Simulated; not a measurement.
# The substitutional impurity P_F in LiF (Fm-3m) at charge −2

One charge state (−2) of a substitutional impurity in LiF (Fm-3m), run in a cell of 54 host atoms with 1 F taken out and 1 P put in.

Calculated with an electronic-structure code; plane-wave PAW DFT, PBEsol; relaxation and single points of a defect supercell at fixed charge in a uniform background.

### 1. The structure

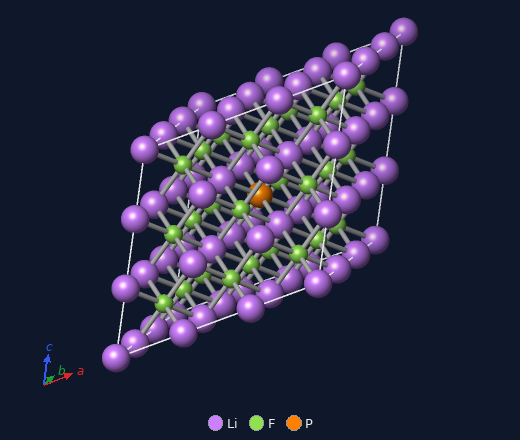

The cell as given, slightly off an axis (lithium purple, fluorine green, phosphorus orange). Bonds to atoms that aren't drawn are left out. Some periodic images of atoms are drawn too.

The cell holds 54 atoms: 27 Li, 26 F and 1 P. Its edges and angles: a = 8.499 Å, b = 8.499 Å, c = 8.499 Å, α = 60.0°, β = 60.0°, γ = 60.0°. It derives from LiF (space group Fm-3m). Nearest the centre at fractional (0.500, 0.500, 0.500): P28 at 0.00 Å, Li29 at 2.00 Å, Li35 at 2.00 Å, Li51 at 2.00 Å, Li47 at 2.00 Å, Li45 at 2.00 Å, Li33 at 2.00 Å, F12 at 2.83 Å. The cell carries charge −2.

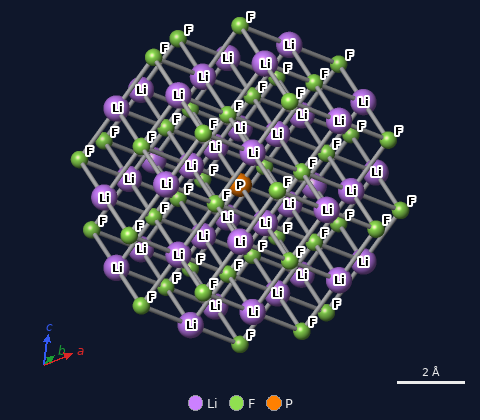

The atoms within 5 Å of the centre.

The host's dielectric constants go in as inputs: 2.09 for the electrons alone, 9.46 with the ions, from a response run on this crystal (DFPT, PBEsol) at that run's own cell.

The cell's shortest repeat is 8.5 Å.

### 2. Geometry, PBEsol

Random displacements of about 0.05 Å break the site symmetry at the start, so that the relaxation can reach a distorted minimum if there is one. Forces are taken at one point at (¼, ¼, ¼). The cell holds 2 electrons more than the neutral one, with a uniform background that keeps it neutral on the whole.

Input file qm2.relax/input.yaml:

```yaml
crystal:
  lattice:
    - [0.0, 6.00988155, 6.00988155]
    - [6.00988155, 0.0, 6.00988155]
    - [6.00988155, 6.00988155, 0.0]
  atoms:
    - { symbol: Li, position: [0.0, 0.0, 0.0] }
    - { symbol: F, position: [0.16666667, 0.16666667, 0.16666667] }
    - { symbol: Li, position: [0.0, 0.0, 0.33333333] }
    - { symbol: F, position: [0.16666667, 0.16666667, 0.5] }
    - { symbol: Li, position: [0.0, 0.0, 0.66666667] }
    - { symbol: F, position: [0.16666667, 0.16666667, 0.83333333] }
    - { symbol: Li, position: [0.0, 0.33333333, 0.0] }
    - { symbol: F, position: [0.16666667, 0.5, 0.16666667] }
    - { symbol: Li, position: [0.0, 0.33333333, 0.33333333] }
    - { symbol: F, position: [0.16666667, 0.5, 0.5] }
    - { symbol: Li, position: [0.0, 0.33333333, 0.66666667] }
    - { symbol: F, position: [0.16666667, 0.5, 0.83333333] }
    - { symbol: Li, position: [0.0, 0.66666667, 0.0] }
    - { symbol: F, position: [0.16666667, 0.83333333, 0.16666667] }
    - { symbol: Li, position: [0.0, 0.66666667, 0.33333333] }
    - { symbol: F, position: [0.16666667, 0.83333333, 0.5] }
    - { symbol: Li, position: [0.0, 0.66666667, 0.66666667] }
    - { symbol: F, position: [0.16666667, 0.83333333, 0.83333333] }
    - { symbol: Li, position: [0.33333333, 0.0, 0.0] }
    - { symbol: F, position: [0.5, 0.16666667, 0.16666667] }
    - { symbol: Li, position: [0.33333333, 0.0, 0.33333333] }
    - { symbol: F, position: [0.5, 0.16666667, 0.5] }
    - { symbol: Li, position: [0.33333333, 0.0, 0.66666667] }
    - { symbol: F, position: [0.5, 0.16666667, 0.83333333] }
    - { symbol: Li, position: [0.33333333, 0.33333333, 0.0] }
    - { symbol: F, position: [0.5, 0.5, 0.16666667] }
    - { symbol: Li, position: [0.33333333, 0.33333333, 0.33333333] }
    - { symbol: P, position: [0.5, 0.5, 0.5] }
    - { symbol: Li, position: [0.33333333, 0.33333333, 0.66666667] }
    - { symbol: F, position: [0.5, 0.5, 0.83333333] }
    - { symbol: Li, position: [0.33333333, 0.66666667, 0.0] }
    - { symbol: F, position: [0.5, 0.83333333, 0.16666667] }
    - { symbol: Li, position: [0.33333333, 0.66666667, 0.33333333] }
    - { symbol: F, position: [0.5, 0.83333333, 0.5] }
    - { symbol: Li, position: [0.33333333, 0.66666667, 0.66666667] }
    - { symbol: F, position: [0.5, 0.83333333, 0.83333333] }
    - { symbol: Li, position: [0.66666667, 0.0, 0.0] }
    - { symbol: F, position: [0.83333333, 0.16666667, 0.16666667] }
    - { symbol: Li, position: [0.66666667, 0.0, 0.33333333] }
    - { symbol: F, position: [0.83333333, 0.16666667, 0.5] }
    - { symbol: Li, position: [0.66666667, 0.0, 0.66666667] }
    - { symbol: F, position: [0.83333333, 0.16666667, 0.83333333] }
    - { symbol: Li, position: [0.66666667, 0.33333333, 0.0] }
    - { symbol: F, position: [0.83333333, 0.5, 0.16666667] }
    - { symbol: Li, position: [0.66666667, 0.33333333, 0.33333333] }
    - { symbol: F, position: [0.83333333, 0.5, 0.5] }
    - { symbol: Li, position: [0.66666667, 0.33333333, 0.66666667] }
    - { symbol: F, position: [0.83333333, 0.5, 0.83333333] }
    - { symbol: Li, position: [0.66666667, 0.66666667, 0.0] }
    - { symbol: F, position: [0.83333333, 0.83333333, 0.16666667] }
    - { symbol: Li, position: [0.66666667, 0.66666667, 0.33333333] }
    - { symbol: F, position: [0.83333333, 0.83333333, 0.5] }
    - { symbol: Li, position: [0.66666667, 0.66666667, 0.66666667] }
    - { symbol: F, position: [0.83333333, 0.83333333, 0.83333333] }
  host:
    repeats: [3, 3, 3]
    atoms:
      - { symbol: Li, position: [0.0, 0.0, 0.0] }
      - { symbol: F, position: [0.5, 0.5, 0.5] }
total_charge: -2
basis:
  ecutwfc: 420
  xc_grid: 2
hamiltonian:
  xc: pbesol
  pseudopotentials: { kind: paw, paw: { folder: soft_1 }, xc_functional: pbe }
kpoints:
  mp_grid: { grid: [1, 1, 1], shift: [0.25, 0.25, 0.25] }
scf:
  occupations: { method: fixed }
  max_iter: 100
output:
  forces: true
  charged_corrections:
    epsilon: 2.09
    static_epsilon: 9.46
    defect_position: [0.5, 0.5, 0.5]
relax:
  f_tol: 0.02
  max_steps: 80
  random_displacement: { amplitude: 0.05, seed: 638 }
checkpoint:
  write: "../qm2.relax.run"
  compress: false
  write_wavefunctions: true
  write_every: 100000
```

Started as:

```console
$ dft run input.yaml --threads 4 --pin off --max-ram 7536MiB --backend cpu --events-out ev --progress --plain --runs-dir out
```

Numbers of over 12 decimals in the logs are rounded to 6 here.

Log:

```text
[... repeated set-up lines and file paths are left out, and long positions are rounded to six places ...]
Engine: dft, aarch64-unknown-linux-gnu
Pseudopotentials: kind: paw
Pseudopotential: Li, paw, valence charge 3, recommended cutoff 420 eV (normal), soft_1/Li.paw
Pseudopotential: F, paw, valence charge 7, recommended cutoff 420 eV (normal), soft_1/F.paw
Pseudopotential: P, paw, valence charge 5, recommended cutoff 420 eV (normal), soft_1/P.paw
Functional definition: PBEsol
  exchange = pbesol_x
  correlation = pbesol_c
Crystal: 54 atoms, lattice volume = 434.138 Å³
Basis set: ecut = 420 eV, 8441 PW (Γ), exchange–correlation on 120×120×120 points (8 copies of the dense FFT grid, shifted against one another)
Bands: 189, of which v1, the nominal top of the filled ones, is band 135 counted from 1 (134 counted from 0)
Symmetry: 1 space group operations
k-points: 1
Non-local potential: Li, projectors of the file, l = 0: 3, l = 1: 2, l = 2: 1
Non-local potential: F, projectors of the file, l = 0: 2, l = 1: 2, l = 2: 1
Non-local potential: P, projectors of the file, l = 0: 2, l = 1: 2, l = 2: 1
PAW form: soft (Blöchl's): semilocal exchange-correlation on the pseudo side does not see the compensation charge
PAW frozen core: F, regenerated for the run's functional, and the local potential with it (the file was generated under x = pbe(κ = 0.804, μ = 0.219515), c = pbe(β = 0.066725))
PAW frozen core: P, regenerated for the run's functional, and the local potential with it (the file was generated under x = pbe(κ = 0.804, μ = 0.219515), c = pbe(β = 0.066725))
PAW one-centre angular grid: Li, 110 points (default); XC on 64 Gauss nodes
PAW one-centre angular grid: F, 110 points (default); XC on 64 Gauss nodes
PAW one-centre angular grid: P, 110 points (default); XC on 64 Gauss nodes
Initial density: superposition of atomic densities (chi_scale 0.1, normalization cell, long waves kept (reshape's long-wave potential 0.57 eV rms))
Initial wavefunctions: pseudopotential atomic-orbital guess
Functional: x = pbesol(κ = 0.804, μ = 0.123457), c = pbesol(β = 0.046)
SCF iter   1: F=—  HF=-27112.110830 eV  |F-HF|=—  |Δ(HF+E_count)|=         —  Δρ=9.82e-2  dr2=6.38e1  ethr=3.10e-3  ⟨swp⟩=6.0  Hψ=660  notcnv=0  defer=50
preconditioner: auto → Resta (q_TF=auto, 2.521 Å⁻¹)  ε∞=3.0  [insulator: Δε(μ)=6.495 eV  Ē_g=18.746 eV  n_scr=112 (ndim 8)  ℏωp=26.2 eV  f_vac=0.000  ε∞_Penn≈3.0]
SCF iter   2: F=—  HF=-27095.657265 eV  |F-HF|=—  |Δ(HF+E_count)|=    1.65e1  Δρ=4.26e-2  dr2=1.32e1  ethr=3.10e-3  ⟨swp⟩=3.0  Hψ=318  notcnv=0  defer=51
SCF iter   3: F=—  HF=-27092.268032 eV  |F-HF|=—  |Δ(HF+E_count)|=    3.39e0  Δρ=1.87e-2  dr2=2.37e0  ethr=3.10e-3  ⟨swp⟩=2.0  Hψ=261  notcnv=0  defer=47
SCF iter   4: F=—  HF=-27091.544461 eV  |F-HF|=—  |Δ(HF+E_count)|=   7.24e-1  Δρ=6.01e-3  dr2=1.69e-1  ethr=8.78e-4  ⟨swp⟩=3.0  Hψ=313  notcnv=0  defer=52
SCF iter   5: F=—  HF=-27091.519303 eV  |F-HF|=—  |Δ(HF+E_count)|=   2.52e-2  Δρ=2.39e-3  dr2=2.14e-2  ethr=6.27e-5  ⟨swp⟩=3.0  Hψ=266  notcnv=0  defer=52
SCF iter   6: F=—  HF=-27091.513540 eV  |F-HF|=—  |Δ(HF+E_count)|=   5.76e-3  Δρ=7.62e-4  dr2=2.09e-3  ethr=7.93e-6  ⟨swp⟩=2.0  Hψ=252  notcnv=0  defer=52
SCF iter   7: F=—  HF=-27091.513692 eV  |F-HF|=—  |Δ(HF+E_count)|=   1.52e-4  Δρ=3.13e-4  dr2=4.46e-4  ethr=7.74e-7  ⟨swp⟩=2.0  Hψ=234  notcnv=0  defer=52
SCF iter   8: F=—  HF=-27091.513612 eV  |F-HF|=—  |Δ(HF+E_count)|=   8.01e-5  Δρ=5.85e-5  dr2=1.61e-5  ethr=1.65e-7  ⟨swp⟩=2.0  Hψ=227  notcnv=0  defer=52
SCF iter   9: F=-27091.513610 eV  HF=-27091.513613 eV  |F-HF|=3.43e-6  |Δ(HF+E_count)|=   1.47e-6  Δρ=4.00e-5  dr2=4.31e-6  ethr=3.70e-9  ⟨swp⟩=3.0  Hψ=462  notcnv=0
SCF 1 converged in 9 iterations: F = -27091.513610 eV  dr2 = 4.31e-6
  greatest PAW one-centre occupation: 1.000 electrons in one spin orbital (limit 2), on the Li atom at site 32 (counted from 0), in its partial waves of l = 0
relax step   1: F+E_penalty+E_count = -27091.51360998 eV  Δ(F+E_penalty+E_count) = +0.000e0 eV  max|allowed force component| = 1.833e0 eV/Å  Δτ_max = 0.0000 Å  (9 SCF iters, dr2 threshold 1.00e-5 eV, accepted)
[... the SCF cycles and remarks between the steps are left out from here to the last step ...]
relax step   2: F+E_penalty+E_count = -27093.74079624 eV  Δ(F+E_penalty+E_count) = -2.227e0 eV  max|allowed force component| = 1.223e0 eV/Å  Δτ_max = 0.1398 Å  (5 SCF iters, dr2 threshold 1.00e-4 eV, accepted)
relax step   3: F+E_penalty+E_count = -27094.59668973 eV  Δ(F+E_penalty+E_count) = -8.559e-1 eV  max|allowed force component| = 6.756e-1 eV/Å  Δτ_max = 0.2000 Å  (7 SCF iters, dr2 threshold 9.35e-5 eV, accepted)
relax step   4: F+E_penalty+E_count = -27094.77273216 eV  Δ(F+E_penalty+E_count) = -1.760e-1 eV  max|allowed force component| = 1.990e-1 eV/Å  Δτ_max = 0.2000 Å  (6 SCF iters, dr2 threshold 1.00e-4 eV, accepted)
relax step   5: F+E_penalty+E_count = -27094.87274193 eV  Δ(F+E_penalty+E_count) = -1.000e-1 eV  max|allowed force component| = 1.754e-1 eV/Å  Δτ_max = 0.2000 Å  (6 SCF iters, dr2 threshold 3.44e-6 eV, accepted)
relax step   6: F+E_penalty+E_count = -27094.94500139 eV  Δ(F+E_penalty+E_count) = -7.226e-2 eV  max|allowed force component| = 1.228e-1 eV/Å  Δτ_max = 0.1928 Å  (7 SCF iters, dr2 threshold 2.67e-6 eV, accepted)
relax step   7: F+E_penalty+E_count = -27094.99466849 eV  Δ(F+E_penalty+E_count) = -4.967e-2 eV  max|allowed force component| = 4.626e-2 eV/Å  Δτ_max = 0.2000 Å  (6 SCF iters, dr2 threshold 7.40e-6 eV, accepted)
relax step   8: F+E_penalty+E_count = -27095.01485363 eV  Δ(F+E_penalty+E_count) = -2.019e-2 eV  max|allowed force component| = 3.073e-2 eV/Å  Δτ_max = 0.1790 Å  (8 SCF iters, accepted)
SCF iter   1: F=—  HF=-27095.014420 eV  |F-HF|=—  |Δ(HF+E_count)|=         —  Δρ=1.03e-3  dr2=3.04e-3  ethr=1.29e-5  ⟨swp⟩=5.0  Hψ=332  notcnv=0  defer=52
SCF iter   2: F=—  HF=-27095.014729 eV  |F-HF|=—  |Δ(HF+E_count)|=   3.10e-4  Δρ=5.41e-4  dr2=6.44e-4  ethr=1.13e-6  ⟨swp⟩=2.0  Hψ=200  notcnv=0  defer=51
SCF iter   3: F=—  HF=-27095.014956 eV  |F-HF|=—  |Δ(HF+E_count)|=   2.27e-4  Δρ=1.25e-4  dr2=4.32e-5  ethr=2.39e-7  ⟨swp⟩=2.0  Hψ=255  notcnv=0  defer=46
SCF iter   4: F=—  HF=-27095.015513 eV  |F-HF|=—  |Δ(HF+E_count)|=   5.56e-4  Δρ=4.65e-5  dr2=5.64e-6  ethr=1.60e-8  ⟨swp⟩=2.0  Hψ=254  notcnv=0  defer=46
SCF iter   5: F=—  HF=-27095.015512 eV  |F-HF|=—  |Δ(HF+E_count)|=   5.81e-7  Δρ=1.03e-5  dr2=2.94e-7  ethr=2.09e-9  ⟨swp⟩=3.0  Hψ=228  notcnv=0  defer=46
SCF iter   6: F=-27095.015512 eV  HF=-27095.015512 eV  |F-HF|=3.32e-9  |Δ(HF+E_count)|=   2.98e-7  Δρ=2.45e-6  dr2=1.62e-8  ethr=3.70e-11  ⟨swp⟩=3.0  Hψ=463  notcnv=0
SCF 9 converged in 6 iterations: F = -27095.015512 eV  dr2 = 1.62e-8
relax step   9: F+E_penalty+E_count = -27095.01551225 eV  Δ(F+E_penalty+E_count) = -6.586e-4 eV  max|allowed force component| = 3.764e-3 eV/Å  Δτ_max = 0.0160 Å  (6 SCF iters, accepted)
NSCF: frozen V_eff on 1 k-points
the band table was solved once a step of the walk had ended and its energy, with any forces and stress, was formed, with the checks that follow a solve (902 applications of the Hamiltonian). They found nothing against the state; [...]
SCF converged after 6 iterations
Free energy (F): -27095.015512 eV
Harris-Foulkes:  -27095.015512 eV  (|F-HF|=3.32e-9)
Internal energy: -27095.015512 eV  (E = F + TS)
E sigma→0 (E₀):  -27095.015512 eV
Fermi energy:    6.837696 eV
--- Per-component energies (eV) ---
  E_band       = -3041.670576
  E_kinetic    = 5746.864966
  E_local      = -17411.478833  (includes V_loc(G=0)·N_el)
  E_nonlocal   = 1798.668647
  E_hartree    = 6084.970366
  E_xc         = -2337.719539
  E_vxc        = -2988.578234  (∫ρ·V_xc dr)
  E_paw        = -6317.179898  (= ΣΔE_a)
  E_vpaw       = -2357.113174  (= ΣTr[D̂ρ^β])
  E_aug_tail   = 0.025298  (compensation charges beyond the density's cutoff)
  E_ewald      = -14660.316124
  E_core_change = 1.149605  (= ΣΔE_core)
  E_smearing   = -0.000000  (= −TS)
  E_closure    = 0.000000  (closes the sum)
  E_deformation_potential = -32.270354  (in the stress; not in F)
  Σ components = -27095.015512   (vs F -27095.015512, Δ=0.00e0)
--- Forces (eV/Å), atoms counted from 1 ---
  atom   1  Li    -0.00049569    -0.00009442     0.00021891
  atom   2  F      0.00012202     0.00003647     0.00039129
  [... 7 atoms left out ...]
  atom  10  F      0.00042717     0.00047390    -0.00071841
  [... 13 atoms left out ...]
  atom  24  F     -0.00008917     0.00057138    -0.00003076
  [... 3 atoms left out ...]
  atom  28  P      0.00376451    -0.00123876    -0.00270906
  atom  29  Li     0.00023401    -0.00033094     0.00107927
  [... 2 atoms left out ...]
  atom  32  F      0.00093971     0.00071609    -0.00299308
  atom  33  Li    -0.00111419    -0.00125715     0.00020698
  [... 1 atom left out ...]
  atom  35  Li    -0.00070180     0.00029074    -0.00039425
  [... 9 atoms left out ...]
  atom  45  Li     0.00037496     0.00088095    -0.00025833
  [... 1 atom left out ...]
  atom  47  Li    -0.00000559    -0.00000358    -0.00086103
  [... 3 atoms left out ...]
  atom  51  Li     0.00095538     0.00091345     0.00143809
  [... 3 atoms left out ...]
  max |Σ_I F_I| component: 5.85e-5 eV/Å
--- Charged-cell corrections in eV (Makov–Payne, q = -2.000 e, ε = 9.460) ---
  F (periodic)     = -27095.015512  (uncorrected; the corrections below are reported, never added to it)
  E_corr1          = +1.161237  (monopole, q²α_M/2εL)
  F Makov-Payne    = -27093.854275  (F + E_corr1; no measured alignment; for a localised charge, not one spread in a band: unchecked)
  no potential alignment in this run, which stands beside a crystal: run the host's input off dft write-host-input, and read the two finished runs by dft place-levels (neither reads a slab, a wire or a sheet, whose cell leaves a vacuum)
--- Band table (eV) ---
  k-point 0: bands = ["-39.5233", "-39.3815", "-39.2797", "-39.2702", [... 181 left out ...] "18.5238", "18.6504", "18.7061", "18.8984"]
--- Relaxed structure (9 steps of the walk, 9 accepted, 0 SCFs on fresh bases) ---
  F+E_penalty+E_count = -27095.01551225 eV   max|allowed force component| = 3.764e-3 eV/Å
  atoms:
    - { symbol: Li, position: [0.003870, 0.000714, -0.007334] }
    - { symbol: F, position: [0.162691, 0.168212, 0.158230] }
    [... 7 atoms left out ...]
    - { symbol: F, position: [0.147844, 0.497818, 0.499298] }
    [... 13 atoms left out ...]
    - { symbol: F, position: [0.501905, 0.170652, 0.827373] }
    [... 3 atoms left out ...]
    - { symbol: P, position: [0.499003, 0.543154, 0.461592] }
    - { symbol: Li, position: [0.336549, 0.334048, 0.662940] }
    [... 2 atoms left out ...]
    - { symbol: F, position: [0.498104, 0.886929, 0.118270] }
    - { symbol: Li, position: [0.262565, 0.681089, 0.356283] }
    [... 1 atom left out ...]
    - { symbol: Li, position: [0.323198, 0.642283, 0.711860] }
    [... 9 atoms left out ...]
    - { symbol: Li, position: [0.678932, 0.306315, 0.340921] }
    [... 1 atom left out ...]
    - { symbol: Li, position: [0.668606, 0.333965, 0.663326] }
    [... 3 atoms left out ...]
    - { symbol: Li, position: [0.700980, 0.682481, 0.358066] }
    [... 3 atoms left out ...]
```

The job ended after 32 s (4 threads of Arm Neoverse V1, shared host; peak memory 0.8 GiB; 1.9 min of CPU time).

The steps of the relaxation:

```csv
step,energy less that of the first step (eV),largest force component (eV/Å)
1,0.0000,1.8330
2,-2.2272,1.2232
3,-3.0831,0.6756
4,-3.2591,0.1990
5,-3.3591,0.1754
6,-3.4314,0.1228
7,-3.4811,0.0463
8,-3.5012,0.0307
9,-3.5019,0.0038
```

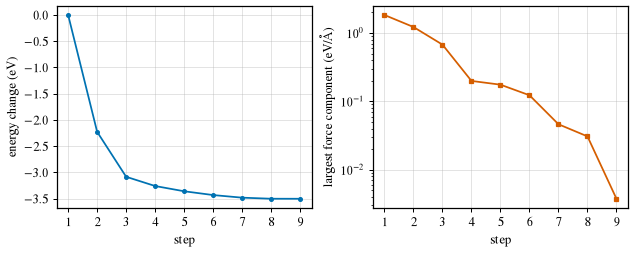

Energy and largest force along the relaxation.

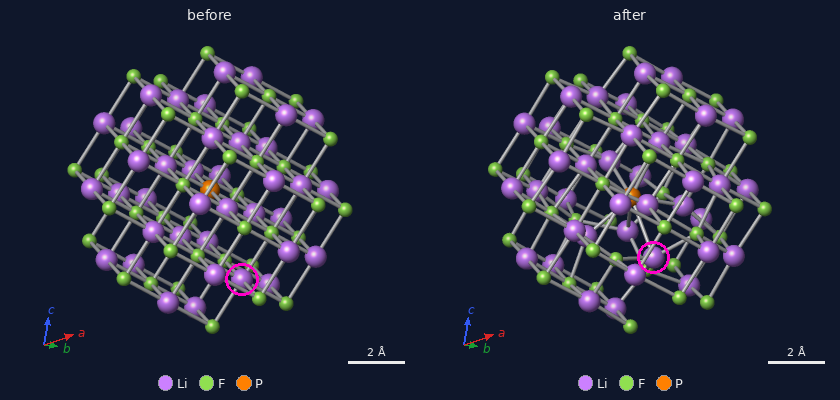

Before and after: the atoms that start within 5 Å of the centre. Li49, which moves most, is ringed if it is among them.

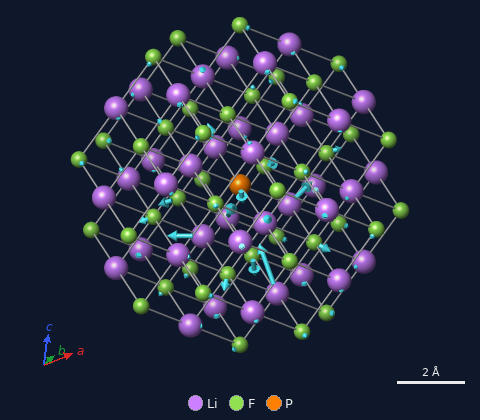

Displacements in the relaxation from the typed sites near the centre, exaggerated, the mean shift taken out; the longest in the cell stands for 0.83 Å.

The atoms that moved most (Å, from the sites as typed, ahead of the random displacement, the mean shift of all atoms taken out):

```csv
atom,dx,dy,dz,length
Li49,0.555,0.444,-0.435,0.834
Li21,-0.404,0.372,-0.379,0.667
Li51,0.244,0.351,0.295,0.519
Li33,0.225,-0.291,-0.345,0.504
F32,0.031,-0.306,0.304,0.432
P28,0.029,-0.240,0.247,0.346
Li35,0.125,0.207,-0.214,0.323
F34,0.134,0.093,0.264,0.310
```

The largest force component ends at 0.0038 eV/Å, within the tolerance of 0.02 eV/Å. The energy fell by 3.50 eV, counted from the randomly displaced start.

Neighbours of P28 at the end:

```csv
atom,distance (Å)
Li51,2.146
Li33,2.146
Li35,2.196
Li45,2.205
Li47,2.245
Li29,2.246
Li49,2.380
Li21,2.510
```

[end of part 1 of 2]

[Logs are printed without paths, hosts, clocks, repeated set-up lines and the standing remarks that a program may print on its own settings, such as how far it seeks lower states.]

[Hosts, paths, dates, database ids (printed as entryN), source tags and the programs' standing remarks are cut or masked in the printed files.]

[A defect's name tells the site on which it was built; relaxed atoms can leave that site.]

[For some hosts the program warned that the k-mesh of the response run may be too coarse for force constants and the static dielectric constant; such warnings are not shown here.]
